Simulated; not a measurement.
**Field-gradient calculation, with input and output: NiSi2**

The run: field-gradient calculation of NiSi2 (Fm-3m, 3 atoms in the cell). Method and program: DFT, PBE, plane waves, PAW, spin-polarised.

Figures and captions count atoms from 1; the log counts them from 0 in places.

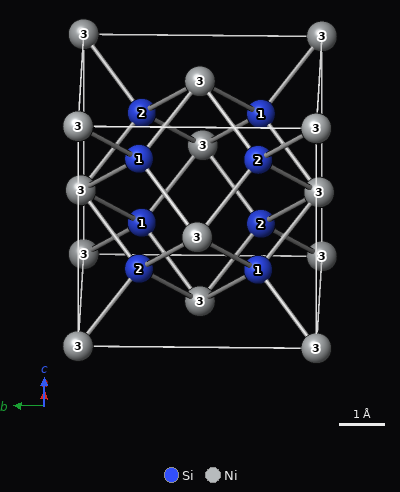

*The structure as given in the input (ball-and-stick view of the cell 4 times as large as that of the calculation, set on its symmetry axes, seen at an oblique angle; atoms are numbered from 1 in the order of the input).*

Near neighbours in the crystal (not all of them lie inside the picture): Si has 4 Ni at 2.34 Å; Ni has 8 Si at 2.34 Å.

Input file
```yaml
crystal:
  lattice:
    - [0.0, 2.703, 2.703]
    - [2.703, 0.0, 2.703]
    - [2.703, 2.703, 0.0]
  atoms:
    - { symbol: Si, position: [0.25, 0.25, 0.25] }
    - { symbol: Si, position: [0.75, 0.75, 0.75] }
    - { symbol: Ni, position: [0.0, 0.0, 0.0], spin: 1.5 }
magnetization:
  spin_polarized: true
kpoints:
  mp_grid: { grid: [9, 9, 9] }
scf:
  occupations: { method: fermi_dirac, width: 0.05 }
  convergence: { dr2_threshold: 1.0e-08 }
hamiltonian:
  xc: pbe
  pseudopotentials: { kind: paw, frozen_core: stored }
output:
  forces: true
  stress: true
  populations: true
  efg: { quadrupole_moments_barn: { Ni: 0.162 } }
```

Hardware: 1 thread of AMD EPYC (Zen 4), 64 GiB of memory available, shared host.

Launch command:
```bash
dft run input.yaml --threads 1 --pin off --max-ram 3072MiB --backend cpu --events-out ev --progress --plain --runs-dir out
```

Log
```
Warning: output.stress: scf.convergence.dr2_threshold = 1e-8 eV is looser than the 3e-10 eV advised for a printed stress (1e-10 eV for each atom of the cell: 3). What an SCF threshold leaves in a stress goes as its square root, and in the free energy as the threshold itself, and one threshold admits the most on a small cell: of the crystals measured, under no hybrid functional and no lock of the moments, on runs that ended without the residual-converged pass, on stresses that held no estimate of that error, the worst erred by over 100 MPa in a component at 1e-7 eV an atom and by under 5 at 1e-10. Set scf.convergence.dr2_threshold to 3e-10 eV or tighter. The threshold is an SCF's pass mark: one that does not reach it within its budget of iterations ends unconverged, or closes short of it on a stop that the run arms, and scf.convergence.dr2_threshold's page says what that costs each kind of run
Engine: dft, x86_64-unknown-linux-gnu
Pseudopotentials: kind: paw
Pseudopotential: Si, paw, valence charge 4, recommended cutoff 420 eV (normal), Si.paw
Pseudopotential: Ni, paw, valence charge 18, recommended cutoff 420 eV (normal), Ni.paw
Functional definition: PBE
  parameter kappa = 0.804
  parameter beta = 0.06672455060314922
  exchange = pbe_x(kappa = kappa, mu = beta*pi^2/3)
  correlation = pbe_c(beta = beta)
Crystal: 3 atoms, lattice volume = 39.497 Å³
Basis set: ecut = 420 eV, 749 PW (Γ), exchange–correlation on 54×54×54 points (8 copies of the dense FFT grid, shifted against one another)
Bands: 18, of which v1, the nominal top of the filled ones, is band 13 counted from 1 (12 counted from 0)
Symmetry: 48 space group operations
Space group: Fm-3m (ITA 225), of the structure as read, at distance tolerance 3.4e-5 Å
Magnetic group: BNS 225.116 (UNI 1618), of the structure as read, at distance tolerance 3.4e-5 Å
k-points: 35 of 729
Non-local potential: Si, projectors of the file, l = 0: 2, l = 1: 2, l = 2: 2
Non-local potential: Ni, projectors of the file, l = 0: 3, l = 1: 2, l = 2: 3, l = 3: 1
PAW form: soft (Blöchl's): semilocal exchange-correlation on the pseudo side does not see the compensation charge
PAW one-centre angular grid: Si, 110 points (default); XC on 64 Gauss nodes
PAW one-centre angular grid: Ni, 590 points (default); XC on 64 Gauss nodes
Initial density: superposition of atomic densities (chi_scale 0.1, normalization cell)
Starting moments: Σ|m| = 1.5 μB on 1 of 3 sites
Initial wavefunctions: pseudopotential atomic-orbital guess
Functional: x = pbe(κ = 0.804, μ = 0.2195149727645171), c = pbe(β = 0.06672455060314922)
SCF iter   1: F=—  HF=-7111.692609 eV  |F-HF|=—  |Δ(HF+E_count)|=         —  Δρ=1.30e-1 (↑1.30e-1 ↓7.85e-2)  dr2=1.41e0  dr2_m=3.67e0  M=0.057 μB ∫|m|=0.219 μB  β_m=0.30  ethr=3.10e-3  ⟨swp⟩=5.8  Hψ=6168  notcnv=0
Mixer restart at iter 1: flushing history
preconditioner: auto → Kerker (q_TF=auto, 2.545 Å⁻¹)  [metal: Δε(μ)=0.036 eV  Ē_g=8.760 eV  σ=0.050 eV  W_gap=0.17  n_scr=14 (ndim 8)  ℏωp=25.1 eV  f_vac=0.000  D(μ)=0.62/eV (n_scr^D=0)]
spin=Collinear: Kerker preconditioning applied to the charge; magnetization (m = ρ↑ − ρ↓) channel mixes plain (no charge-response kernel on spin).
SCF iter   2: F=—  HF=-7111.155816 eV  |F-HF|=—  |Δ(HF+E_count)|=   5.37e-1  Δρ=9.10e-2 (↑5.98e-2 ↓9.10e-2)  dr2=1.17e0  dr2_m=1.93e0  M=0.066 μB ∫|m|=0.156 μB  β_m=0.54  ethr=3.10e-3  ⟨swp⟩=2.4  Hψ=2567  notcnv=0  defer=6
SCF iter   3: F=—  HF=-7112.207949 eV  |F-HF|=—  |Δ(HF+E_count)|=    1.05e0  Δρ=4.21e-2 (↑4.21e-2 ↓3.65e-2)  dr2=3.61e-1  dr2_m=4.99e-1  M=0.046 μB ∫|m|=0.089 μB  β_m=0.77  ethr=3.10e-3  ⟨swp⟩=3.1  Hψ=2350  notcnv=0  defer=7
SCF iter   4: F=—  HF=-7112.478629 eV  |F-HF|=—  |Δ(HF+E_count)|=   2.71e-1  Δρ=2.03e-2 (↑1.72e-2 ↓2.03e-2)  dr2=5.00e-1  dr2_m=9.87e-4  M=0.003 μB ∫|m|=0.012 μB  β_m=0.75  ethr=1.39e-3  ⟨swp⟩=2.8  Hψ=2765  notcnv=0  defer=15
SCF iter   5: F=—  HF=-7112.386896 eV  |F-HF|=—  |Δ(HF+E_count)|=   9.17e-2  Δρ=8.35e-3 (↑6.88e-3 ↓8.35e-3)  dr2=5.23e-2  dr2_m=2.39e-4  M=-0.001 μB ∫|m|=0.003 μB  β_m=0.88  ethr=1.39e-3  ⟨swp⟩=2.5  Hψ=2046  notcnv=0  defer=15
SCF iter   6: F=—  HF=-7112.397120 eV  |F-HF|=—  |Δ(HF+E_count)|=   1.02e-2  Δρ=2.04e-3 (↑2.04e-3 ↓1.43e-3)  dr2=3.54e-3  dr2_m=5.85e-5  M=0.002 μB ∫|m|=0.002 μB  β_m=0.94  ethr=2.01e-4  ⟨swp⟩=2.8  Hψ=2488  notcnv=0  defer=14
SCF iter   7: F=—  HF=-7112.397886 eV  |F-HF|=—  |Δ(HF+E_count)|=   7.66e-4  Δρ=4.54e-4 (↑4.14e-4 ↓4.54e-4)  dr2=3.55e-4  dr2_m=3.72e-7  M=0.000 μB ∫|m|=0.000 μB  β_m=0.97  ethr=1.36e-5  ⟨swp⟩=2.3  Hψ=1850  notcnv=0  defer=14
SCF iter   8: F=—  HF=-7112.398022 eV  |F-HF|=—  |Δ(HF+E_count)|=   1.36e-4  Δρ=2.63e-4 (↑2.60e-4 ↓2.63e-4)  dr2=8.43e-5  dr2_m=2.97e-8  M=-0.000 μB ∫|m|=0.000 μB  β_m=0.98  ethr=1.37e-6  ⟨swp⟩=2.0  Hψ=1890  notcnv=0  defer=14
SCF iter   9: F=—  HF=-7112.398033 eV  |F-HF|=—  |Δ(HF+E_count)|=   1.11e-5  Δρ=1.20e-4 (↑1.20e-4 ↓1.14e-4)  dr2=1.62e-5  dr2_m=5.47e-9  M=-0.000 μB ∫|m|=0.000 μB  β_m=0.99  ethr=3.24e-7  ⟨swp⟩=2.2  Hψ=1556  notcnv=0  defer=14
SCF iter  10: F=—  HF=-7112.398033 eV  |F-HF|=—  |Δ(HF+E_count)|=   5.43e-7  Δρ=5.04e-6 (↑5.04e-6 ↓2.28e-6)  dr2=1.46e-8  dr2_m=8.07e-10  M=-0.000 μB ∫|m|=0.000 μB  β_m=1.00  ethr=6.23e-8  ⟨swp⟩=2.2  Hψ=1591  notcnv=0  defer=14
SCF iter  11: F=—  HF=-7112.398033 eV  |F-HF|=—  |Δ(HF+E_count)|=   2.45e-8  Δρ=2.78e-6 (↑2.10e-6 ↓2.78e-6)  dr2=7.21e-9  dr2_m=4.95e-11  M=-0.000 μB ∫|m|=0.000 μB  β_m=1.00  ethr=5.60e-11  ⟨swp⟩=2.2  Hψ=2165  notcnv=0  defer=14
SCF iter  12: F=-7112.398033 eV  HF=-7112.398033 eV  |F-HF|=1.22e-9  |Δ(HF+E_count)|=  4.10e-10  Δρ=1.11e-6 (↑9.13e-7 ↓1.11e-6)  dr2=1.30e-9  dr2_m=3.93e-12  M=-0.000 μB ∫|m|=0.000 μB  ethr=2.77e-11  ⟨swp⟩=3.2  Hψ=4163  notcnv=0
SCF 1 converged in 12 iterations: F = -7112.398033 eV  dr2 = 1.30e-9
  greatest PAW one-centre occupation: 1.000 electrons in one spin orbital (limit 2), on the Ni atom at site 2 (counted from 0), in its partial waves of l = 1
```

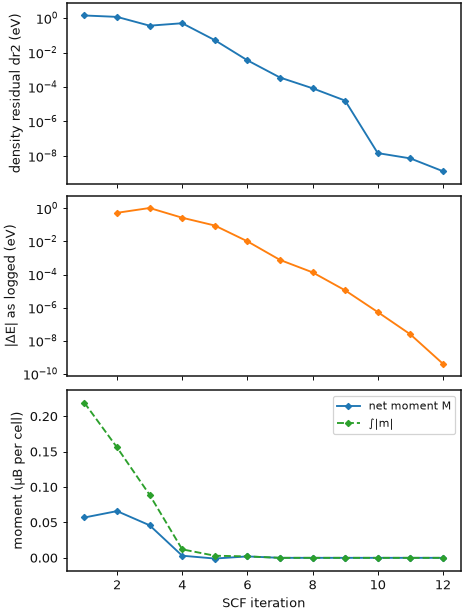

*Convergence of the self-consistent field: density residual dr2, size of the energy change and magnetic moment against the SCF iteration.*

The residual falls almost steadily, with no more than small rises. The net moment stays at 0.0 μB per cell, and ∫|m| falls to zero.

```
WARN: the starting moments were not kept: the SCF closed with an absolute magnetisation of 1.4e-6 μB, where they sum to 1.5 μB in size (1 site). That is at most 0.1 of that sum. Measured as dr2_m measures the in/out step, that magnetisation stands 1.9e-12 eV from none, at or under the dr2_threshold of 1.0e-8 eV: it is no larger than a step whose dr2_m would equal this threshold. The system may hold no moment; this SCF shows only that its start led to no more than that. To try another start: raise the starting moments (crystal.atoms[].spin, magnetization.per_species, magnetization.initial_magnetization, or on a non-collinear deck that types none of these the spinor_matrix: blocks that start its atoms; where the total moment is fixed, keep their sum and leave initial_magnetization as it is; typed ones take the place of any that the run laid by itself, positive ones on a crystal's lanthanoids without a Hubbard term where scf.initial_density.shell_occupations: [] is typed) or, if the notice of its spin-set hold's release reads "site moments contracting" or "site moments show no strong build", lengthen the hold (scf.mixing.spin_hold: { on: { confirm: 4 } }). Each may lead to a state that holds a moment. A second SCF, from the converged charge density, with the starting moments and any scf.initial_density.shell_occupations laid on it anew, would have followed, and was not run: the deck does not ask for one (magnetization.retry_lost_moments is false, the default). To let it run, set magnetization.retry_lost_moments: true and run the deck again, where that key's refused combinations let it; where memory then withholds it, that run's warning says so.
SCF converged after 12 iterations
Magnetization: -0.0000 μB (13.0000 up, 13.0000 down)
Absolute magnetization: 0.0000 μB (∫|ρ↑−ρ↓|, with the PAW one-centre terms)
Spin contamination: 0.0000 ħ² per cell (⟨S²⟩ above its minimum at these occupations)
Per-site moments (μB) at R_I (Å): [(-5.8695874347878474e-8, 0.9656074999021018), (-5.8695874262281996e-8, 0.9656074999021016), (-6.112454798244476e-7, 0.9656074999021016)]
Free energy (F): -7112.398033 eV
Harris-Foulkes:  -7112.398033 eV  (|F-HF|=1.22e-9)
Internal energy: -7112.390341 eV  (E = F + TS)
E sigma→0 (E₀):  -7112.394187 eV
Entropy (-TS):   -0.007692 eV (-2.564 meV/atom)
Fermi energy:    13.313382 eV
--- Per-component energies (eV) ---
  E_band       = -344.064432
  E_kinetic    = 370.704690
  E_local      = -4906.078362  (includes V_loc(G=0)·N_el)
  E_nonlocal   = 679.648693
  E_hartree    = 2121.953490
  E_xc         = -199.469815
  E_vxc        = -208.738842  (∫ρ·V_xc dr)
  E_paw        = -2651.300681  (= ΣΔE_a)
  E_vpaw       = -523.511399  (= ΣTr[D̂ρ^β])
  E_aug_tail   = 0.000498  (compensation charges beyond the density's cutoff)
  E_ewald      = -2527.848854
  E_smearing   = -0.007692  (= −TS)
  E_closure    = 0.000000  (closes the sum)
  Σ components = -7112.398033   (vs F -7112.398033, Δ=0.00e0)
--- Forces (eV/Å), atoms counted from 1 ---
  atom   1  Si    -0.00000000     0.00000000     0.00000000
  atom   2  Si    -0.00000000    -0.00000000    -0.00000000
  atom   3  Ni    -0.00000000     0.00000000    -0.00000000
  max |Σ_I F_I| component: 6.48e-17 eV/Å
--- Stress (GPa, compression-positive) ---
        3.820020       0.000000       0.000000
       -0.000000       3.820020      -0.000000
        0.000000      -0.000000       3.820020
  P = ⅓ Tr σ = 3.8200 GPa (38.200 kbar)
--- PAW observables at the nuclei: V_zz in 10²¹ V/m², potentials from the cell's mean, atoms counted from 1 ---
  atom   1  Si V_zz =    +0.000000   η = 0.0000   by run symmetry: forbidden
            electrostatic potential = -1363.934491 V   contact ρ = 12811.369984 e/Å³   contact ρ_s (e/Å³): all electrons -0.000005, valence -0.000005
  atom   2  Si V_zz =    -0.000000   η = 0.0000   by run symmetry: forbidden
            electrostatic potential = -1363.934491 V   contact ρ = 12811.369984 e/Å³   contact ρ_s (e/Å³): all electrons -0.000005, valence -0.000005
  atom   3  Ni V_zz =    -0.000000   η = 0.0000   by run symmetry: forbidden   C_q = -0.0000 MHz
            electrostatic potential = -3571.007557 V   contact ρ = 130413.046890 e/Å³   contact ρ_s (e/Å³): all electrons +0.000003, valence +0.000001
--- Band table (eV; the first three rows and the last of 70) ---
  k-point 0 ↑: bands = ["-91.3362", "-51.7328", "-51.7328", "-51.7328", "-0.5901", "8.0743", "8.0743", "8.0743", "9.7814", "9.7814", "12.9786", "15.0064", "15.0064", "15.0064", "15.5374", "15.5374", "15.5374", "17.9973"]
  k-point 1 ↑: bands = ["-91.3362", "-51.7330", "-51.7329", "-51.7329", "-0.4071", "7.7019", "8.1322", "8.1322", "9.7482", "9.7482", "12.5900", "13.8831", "14.2613", "14.2613", "16.2256", "16.2256", "17.1825", "17.5051"]
  k-point 2 ↑: bands = ["-91.3362", "-51.7332", "-51.7329", "-51.7329", "0.1364", "6.6964", "8.2776", "8.2776", "9.7006", "9.7006", "11.1426", "13.3685", "13.3685", "14.2324", "15.9103", "15.9103", "16.9070", "18.3367"]
  k-point 34 ↓: bands = ["-91.3362", "-51.7336", "-51.7334", "-51.7332", "3.7931", "4.5963", "6.4837", "6.7347", "9.3909", "9.5652", "9.8301", "10.1605", "10.8908", "15.0156", "15.8346", "17.6157", "19.2923", "21.2752"]
--- Löwdin populations: 3 sites ---
  site symbol       q [e]    m [muB]
     0     Si      4.0758    -0.0000
     1     Si      4.0758    -0.0000
     2     Ni     17.4842    -0.0000
  spilling = 0.014009 (of n_electrons = 26.000000)
```

Summary

- outcome: converged
- space group (tolerance 0.01 Å): Fm-3m (225)
- electrons treated: 26
- free energy: −7112.3980 eV
- Fermi energy: 13.313 eV
- net moment of the cell: 0.00 μB
- integrated absolute moment: 0.00 μB
- pressure: 3.82 GPa
- field gradient V_zz (10²¹ V/m²): zero at all sites
- largest force (length of the vector), held atoms and coordinates included: under 0.001 eV/Å
- wall time: 3.7 s
- peak memory: 0.43 GiB

Notes

Settings chosen away from the usual ones: scf.convergence.dr2_threshold = 1e-08. The program warns: some starting moments were not kept; the SCF threshold is looser than advised for the printed stress.
